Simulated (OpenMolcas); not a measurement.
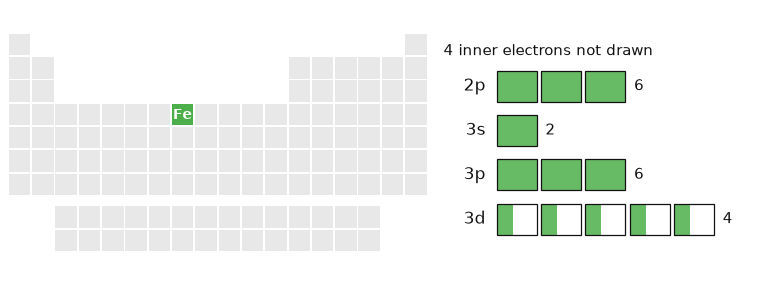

Left, the place of iron in the periodic table; right, the outer shells of the leading configuration of the lowest level: a box for each of the 2l + 1 orbitals, shaded by the share of the shell that is filled, with the electron count at the right.

# Run report: Fe⁴⁺, multiconfigurational calculation (part 1 of 2)

- system: Fe⁴⁺, among 6 point charges of −2.2 e at 1.77 Å, trigonal prism (D3h), axial distortion 1.09, whose field is part of the energies.
- method: state-averaged CASSCF, active space 4 electrons in the shell 3d, basis ANO-RCC-VTZP, DKH2 scalar Hamiltonian, spin-orbit coupling by RASSI with atomic mean-field integrals (OpenMolcas)

### The input
```
&GATEWAY
Coord
1

Fe 0.0 0.0 0.0
Basis=ANO-RCC-VTZP
Group=NoSym
NoMove
AngMom=0.0 0.0 0.0
AMFI
XField
6 Angstrom 0
1.423176 0.000000 1.052364 -2.200000
-0.711588 1.232506 1.052364 -2.200000
-0.711588 -1.232506 1.052364 -2.200000
1.423176 0.000000 -1.052364 -2.200000
-0.711588 1.232506 -1.052364 -2.200000
-0.711588 -1.232506 -1.052364 -2.200000
&SEWARD
&RASSCF
FileOrb=start.orb
Symmetry=1
Spin=5
nActEl=4 0 0
Inactive=9
Ras2=5
CIRoot=5 5 1
SDav=5
CIMx=300
Iter=120 100
PrWF=0.3
OrbListing=Nothing
MaxOrb=0
SupSym
1
15 10 11 12 13 14 27 28 29 30 31 32 33 34 35 36
>>> COPY $Project.JobIph JOB001
&RASSCF
FileOrb=start.orb
Symmetry=1
Spin=3
nActEl=4 0 0
Inactive=9
Ras2=5
CIRoot=45 45 1
SDav=45
CIMx=300
Iter=120 100
PrWF=0.3
OrbListing=Nothing
MaxOrb=0
SupSym
1
15 10 11 12 13 14 27 28 29 30 31 32 33 34 35 36
>>> COPY $Project.JobIph JOB002
&RASSCF
FileOrb=start.orb
Symmetry=1
Spin=1
nActEl=4 0 0
Inactive=9
Ras2=5
CIRoot=50 50 1
SDav=50
CIMx=300
Iter=120 100
PrWF=0.3
OrbListing=Nothing
MaxOrb=0
SupSym
1
15 10 11 12 13 14 27 28 29 30 31 32 33 34 35 36
>>> COPY $Project.JobIph JOB003
&RASSI
NrOfJobIphs=3 5 45 50
1 2 3 4 5
1 2 3 4 5 6 7 8 9 10 11 12 13 14 15 16 17 18 19 20 21 22 23 24 25 26 27
28 29 30 31 32 33 34 35 36 37 38 39 40 41 42 43 44 45
1 2 3 4 5 6 7 8 9 10 11 12 13 14 15 16 17 18 19 20 21 22 23 24 25 26 27
28 29 30 31 32 33 34 35 36 37 38 39 40 41 42 43 44 45 46 47 48 49 50
IphNames
JOB001
JOB002
JOB003
EJob
SpinOrbit
DIPRint=1.0
SOCoupling=1000.0
Subsets=2
Property=9
'ANGMOM' 1 'ANGMOM' 2 'ANGMOM' 3 'MLTPL  1' 1 'MLTPL  1' 2 'MLTPL  1' 3
'AMFI' 1 'AMFI' 2 'AMFI' 3
SOProperty=3
'ANGMOM' 1 'ANGMOM' 2 'ANGMOM' 3
```

The file start.orb holds starting orbitals from an earlier step. A driver script formed the levels outside the program, from RASSI's spin-orbit matrix and the active-space energies, averaged over the components of each term or state.

Hardware: 1 CPU thread, shared host.

Launched with:
```bash
OMP_NUM_THREADS=1 MOLCAS_MEM=1689 MOLCAS_PROJECT=a pymolcas a.inp > a.log  # once for each step of the input, in one work folder
```

### The program's output (extracts)
```
--- SEWARD ---
Basis set label: FE.ANO-RCC...6S5P3D2F1G.

      Electronic valence basis set:
      ------------------
      Associated Effective Charge  26.000000 au
      Associated Actual Charge     26.000000 au
      Nuclear Model: Point charge

      Shell  nPrim  nBasis  Cartesian Spherical Contaminant
         s      21       6        X
         p      15       5        X
         d      10       3                 X
         f       6       2                 X
         g       4       1                 X
                  Relativistic Douglas-Kroll-Hess integrals:
                    - DKH order of Hamiltonian: 2
                    - DKH order of Properties : 0
                  Atomic mean-field integrals
--- RASSCF ---
Wave function specifications:
      -----------------------------

      Number of closed shell electrons          18
      Number of electrons in active shells       4
      Max number of holes in RAS1 space          0
      Max nr of electrons in RAS3 space          0
      Number of inactive orbitals                9
      Number of active orbitals                  5
      Number of secondary orbitals              45
      Spin quantum number                      2.0
      State symmetry                             1
Orbital specifications:
      -----------------------

      Symmetry species                           1
                                                 a
      Frozen orbitals                            0
      Inactive orbitals                          9
      Active orbitals                            5
      RAS1 orbitals                              0
      RAS2 orbitals                              5
      RAS3 orbitals                              0
      Secondary orbitals                        45
      Deleted orbitals                           0
      Number of basis functions                 59
      Number of CSFs                             5
      Number of root(s) required                 5
      Iter CI   SX   CI       RASSCF       Energy    max ROT     max BLB   max BLB  Level Ln srch  Step   QN
          iter iter root      energy       change     param      element    value   shift minimum  type update
 Nr of preliminary CI iterations:   1
      Total energies have been shifted. Add                -1000.00 au
        1   1   10    0  -282.71489684    0.00E+00   2.32E-01*   9  23 1 -6.55E-01*  0.00   0.00    SX    NO
        2   1   13    0  -283.25377277   -5.39E-01*  6.39E-02    8  22 1  2.66E-01*  0.00   0.00    SX    NO
        3   1   12    0  -283.28179093   -2.80E-02*  4.17E-02    9  23 1 -7.89E-02*  0.00   0.00    SX    NO
        4   1   12    0  -283.28778704   -6.00E-03*  2.42E-02    8  22 1  4.48E-02*  0.00   0.00    SX    NO
        5   1   12    0  -283.28917465   -1.39E-03*  9.86E-03    9  23 1 -2.08E-02*  0.00   0.65    QN   YES
        6   1   10    0  -283.28978129   -6.07E-04*  1.34E-03    9  23 1 -1.66E-03*  0.00   1.04    QN   YES
        7   1    9    0  -283.28978354   -2.24E-06*  6.69E-04    9  23 1  6.29E-04*  0.00   0.68    QN   YES
        8   1    7    0  -283.28978434   -8.04E-07* -6.75E-05   12  34 1  5.42E-05   0.00   0.97    QN   YES
        9   1    7    0  -283.28978435   -4.06E-09  -1.53E-05   12  34 1 -1.80E-05   0.00   0.71    QN   YES
      Convergence after  9 iterations
       10   1    7    0  -283.28978435   -1.00E-09  -1.53E-05   10  32 1 -2.33E-06   0.00   0.71    QN   YES
      Natural orbitals and occupation numbers for root  1
      sym 1:   1.000000   1.000000   1.000000   0.000000   1.000000
      Natural orbitals and occupation numbers for root  2
      sym 1:  -0.000000   1.000000   1.000000   1.000000   1.000000
      Natural orbitals and occupation numbers for root  3
      sym 1:  -0.000000   1.000000   1.000000   1.000000   1.000000
::    RASSCF root number  1 Total energy:  -1283.29654495
::    RASSCF root number  2 Total energy:  -1283.29654495
::    RASSCF root number  3 Total energy:  -1283.28548710
::    RASSCF root number  4 Total energy:  -1283.28548709
::    RASSCF root number  5 Total energy:  -1283.28485764
--- RASSCF ---
Wave function specifications:
      -----------------------------

      Number of closed shell electrons          18
      Number of electrons in active shells       4
      Max number of holes in RAS1 space          0
      Max nr of electrons in RAS3 space          0
      Number of inactive orbitals                9
      Number of active orbitals                  5
      Number of secondary orbitals              45
      Spin quantum number                      1.0
      State symmetry                             1
Orbital specifications:
      -----------------------

      Symmetry species                           1
                                                 a
      Frozen orbitals                            0
      Inactive orbitals                          9
      Active orbitals                            5
      RAS1 orbitals                              0
      RAS2 orbitals                              5
      RAS3 orbitals                              0
      Secondary orbitals                        45
      Deleted orbitals                           0
      Number of basis functions                 59
      Number of CSFs                            45
      Number of root(s) required                45
      Iter CI   SX   CI       RASSCF       Energy    max ROT     max BLB   max BLB  Level Ln srch  Step   QN
          iter iter root      energy       change     param      element    value   shift minimum  type update
 Nr of preliminary CI iterations:   1
      Total energies have been shifted. Add                -1000.00 au
        1   1    8    0  -283.10301221    0.00E+00  -1.42E-02   12  29 1 -1.68E-02*  0.00   0.00    SX    NO
        2   1   11    0  -283.10393752   -9.25E-04* -6.04E-03    8  21 1 -1.65E-02*  0.00   0.00    SX    NO
        3   1   10    0  -283.10405649   -1.19E-04*  3.62E-03    9  23 1  6.00E-03*  0.00   0.00    SX    NO
        4   1   10    0  -283.10408383   -2.73E-05* -2.01E-03    9  23 1 -3.24E-03*  0.00   0.00    SX    NO
        5   1   10    0  -283.10409071   -6.88E-06* -7.56E-04    9  23 1  1.57E-03*  0.00   0.66    QN   YES
        6   1    6    0  -283.10409310   -2.38E-06* -4.79E-05   12  34 1  2.92E-05   0.00   1.00    QN   YES
        7   1    6    0  -283.10409310   -1.09E-09  -1.72E-05   12  34 1 -1.62E-05   0.00   0.65    QN   YES
      Convergence after  7 iterations
        8   1    6    0  -283.10409310   -4.72E-10  -1.72E-05   13  35 1  2.15E-07   0.00   0.65    QN   YES
      Natural orbitals and occupation numbers for root  1
      sym 1:   0.187015   0.922851   1.780267   0.187015   0.922851
      Natural orbitals and occupation numbers for root  2
      sym 1:   0.500000   0.999999   1.000000   0.500000   1.000001
      Natural orbitals and occupation numbers for root  3
      sym 1:   0.500000   0.999999   1.000000   0.500000   1.000001
::    RASSCF root number  1 Total energy:  -1283.17940877
::    RASSCF root number  2 Total energy:  -1283.17550596
::    RASSCF root number  3 Total energy:  -1283.17550596
::    RASSCF root number  4 Total energy:  -1283.17348836
::    RASSCF root number  5 Total energy:  -1283.17348836
::    RASSCF root number  6 Total energy:  -1283.16869965
::    RASSCF root number  7 Total energy:  -1283.16869964
::    RASSCF root number  8 Total energy:  -1283.16839341
::    RASSCF root number  9 Total energy:  -1283.16839341
::    RASSCF root number 10 Total energy:  -1283.16353823
::    RASSCF root number 11 Total energy:  -1283.16353823
::    RASSCF root number 12 Total energy:  -1283.15926804
::    RASSCF root number 13 Total energy:  -1283.15926804
::    RASSCF root number 14 Total energy:  -1283.15368291
::    RASSCF root number 15 Total energy:  -1283.14990352
::    RASSCF root number 16 Total energy:  -1283.14990351
::    RASSCF root number 17 Total energy:  -1283.14933511
::    RASSCF root number 18 Total energy:  -1283.14933511
::    RASSCF root number 19 Total energy:  -1283.14818354
::    RASSCF root number 20 Total energy:  -1283.14818354
::    RASSCF root number 21 Total energy:  -1283.14772547
::    RASSCF root number 22 Total energy:  -1283.13985579
::    RASSCF root number 23 Total energy:  -1283.13985579
::    RASSCF root number 24 Total energy:  -1283.13864182
::    RASSCF root number 25 Total energy:  -1283.13864182
::    RASSCF root number 26 Total energy:  -1283.13186900
::    RASSCF root number 27 Total energy:  -1283.13186900
::    RASSCF root number 28 Total energy:  -1283.13167862
::    RASSCF root number 29 Total energy:  -1283.12949629
::    RASSCF root number 30 Total energy:  -1283.12949629
--- RASSCF ---
Wave function specifications:
      -----------------------------

      Number of closed shell electrons          18
      Number of electrons in active shells       4
      Max number of holes in RAS1 space          0
      Max nr of electrons in RAS3 space          0
      Number of inactive orbitals                9
      Number of active orbitals                  5
      Number of secondary orbitals              45
      Spin quantum number                      0.0
      State symmetry                             1
Orbital specifications:
      -----------------------

      Symmetry species                           1
                                                 a
      Frozen orbitals                            0
      Inactive orbitals                          9
      Active orbitals                            5
      RAS1 orbitals                              0
      RAS2 orbitals                              5
      RAS3 orbitals                              0
      Secondary orbitals                        45
      Deleted orbitals                           0
      Number of basis functions                 59
      Number of CSFs                            50
      Number of root(s) required                50
      Iter CI   SX   CI       RASSCF       Energy    max ROT     max BLB   max BLB  Level Ln srch  Step   QN
          iter iter root      energy       change     param      element    value   shift minimum  type update
 Nr of preliminary CI iterations:   1
      Total energies have been shifted. Add                -1000.00 au
        1   1    8    0  -283.01178580    0.00E+00   6.31E-03   12  29 1 -7.41E-03*  0.00   0.00    SX    NO
        2   1   11    0  -283.01201502   -2.29E-04* -2.53E-03    7  22 1 -8.20E-03*  0.00   0.00    SX    NO
        3   1   10    0  -283.01204443   -2.94E-05* -1.41E-03    9  23 1  3.02E-03*  0.00   0.00    SX    NO
        4   1   10    0  -283.01205119   -6.77E-06*  7.23E-04    7  22 1 -1.64E-03*  0.00   0.00    SX    NO
        5   1    9    0  -283.01205287   -1.68E-06* -2.51E-04    9  23 1  8.02E-04*  0.00   0.67    QN   YES
        6   1    5    0  -283.01205343   -5.60E-07*  4.54E-06   12  34 1  2.85E-06   0.00   1.00    QN   YES
        7   1    4    0  -283.01205343   -4.43E-11   1.44E-06   12  34 1 -1.14E-06   0.00   0.72    QN   YES
      Convergence after  7 iterations
        8   1    4    0  -283.01205343   -6.82E-12   1.44E-06    7  22 1 -1.17E-07   0.00   0.72    QN   YES
      Natural orbitals and occupation numbers for root  1
      sym 1:   0.999732   0.086439   1.827656   0.086439   0.999734
      Natural orbitals and occupation numbers for root  2
      sym 1:   0.999732   0.086439   1.827656   0.086439   0.999734
      Natural orbitals and occupation numbers for root  3
      sym 1:   0.499999   0.999999   1.000000   0.500001   1.000001
::    RASSCF root number  1 Total energy:  -1283.12298695
::    RASSCF root number  2 Total energy:  -1283.12298695
::    RASSCF root number  3 Total energy:  -1283.11510131
::    RASSCF root number  4 Total energy:  -1283.11510131
::    RASSCF root number  5 Total energy:  -1283.11425381
::    RASSCF root number  6 Total energy:  -1283.11425381
::    RASSCF root number  7 Total energy:  -1283.11321119
::    RASSCF root number  8 Total energy:  -1283.10705478
::    RASSCF root number  9 Total energy:  -1283.10705477
::    RASSCF root number 10 Total energy:  -1283.10646781
::    RASSCF root number 11 Total energy:  -1283.10646780
::    RASSCF root number 12 Total energy:  -1283.10261440
::    RASSCF root number 13 Total energy:  -1283.10261440
::    RASSCF root number 14 Total energy:  -1283.09831929
::    RASSCF root number 15 Total energy:  -1283.09831928
::    RASSCF root number 16 Total energy:  -1283.09687610
::    RASSCF root number 17 Total energy:  -1283.09650026
::    RASSCF root number 18 Total energy:  -1283.09650026
::    RASSCF root number 19 Total energy:  -1283.09358983
::    RASSCF root number 20 Total energy:  -1283.09358983
::    RASSCF root number 21 Total energy:  -1283.08698229
::    RASSCF root number 22 Total energy:  -1283.08698229
::    RASSCF root number 23 Total energy:  -1283.06451712
::    RASSCF root number 24 Total energy:  -1283.05588963
::    RASSCF root number 25 Total energy:  -1283.05588962
::    RASSCF root number 26 Total energy:  -1283.05225037
::    RASSCF root number 27 Total energy:  -1283.05225036
::    RASSCF root number 28 Total energy:  -1283.03893483
::    RASSCF root number 29 Total energy:  -1283.01570894
::    RASSCF root number 30 Total energy:  -1283.01570894
```

(Continued in part 2.) Outcome of the run: converged.

Time and hardware: the OpenMolcas run behind this took 25 s on one thread (processor not recorded).
